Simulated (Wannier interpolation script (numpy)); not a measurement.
# How PtAu turns charge current into spin current

PtAu in the trigonal space group R3̄m; a = 2.819 Å and c = 14.260 Å. Bands with spin–orbit coupling from LDA in the unnamed code were turned into Wannier functions on 6 × 6 × 6 k-points and interpolated to 54 × 54 × 54 for the sum, with Fermi occupations at 100 K. Here σ^z_xy means spin along z carried along x by a field along y, in units of (ħ/e) S/cm; papers that use ħ/2e print twice the number. Here x lies along a and z along c.

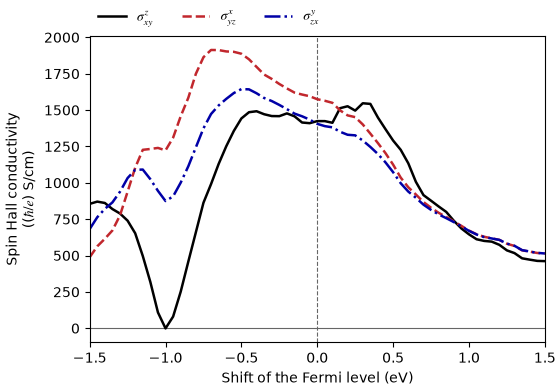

At the Fermi level the component σ^z_xy is 1420 (ħ/e) S/cm. Within 0.1 eV to either side it stays between 1410 and 1420 (ħ/e) S/cm. σ^z_xy lies farthest from zero at +0.30 eV, with 1550 (ħ/e) S/cm. Other potentials or Wannier functions can move such values by a tenth or more. Small kinks in the curve can come from the finite mesh. The other components shown are σ^x_yz = 1570 and σ^y_zx = 1410 (ħ/e) S/cm at the Fermi level. Moving along the axis means filling or emptying the same bands, so it only hints at what an alloy would do. This is the intrinsic part alone; skew scattering and side jump are left out. Whether PtAu takes this structure at room conditions isn't tested here.

Values given without a source come from calculations.

The run (Wannier interpolation script, sums over meshes up to 54×54×54, LDA, spin-orbit, PtAu, 2 atoms, k-mesh 6×6×6, cutoff 420 eV) took 65 s on 4 threads of Intel Xeon Platinum 8488C (Sapphire Rapids), shared host. The earlier runs whose files it reads are not counted.
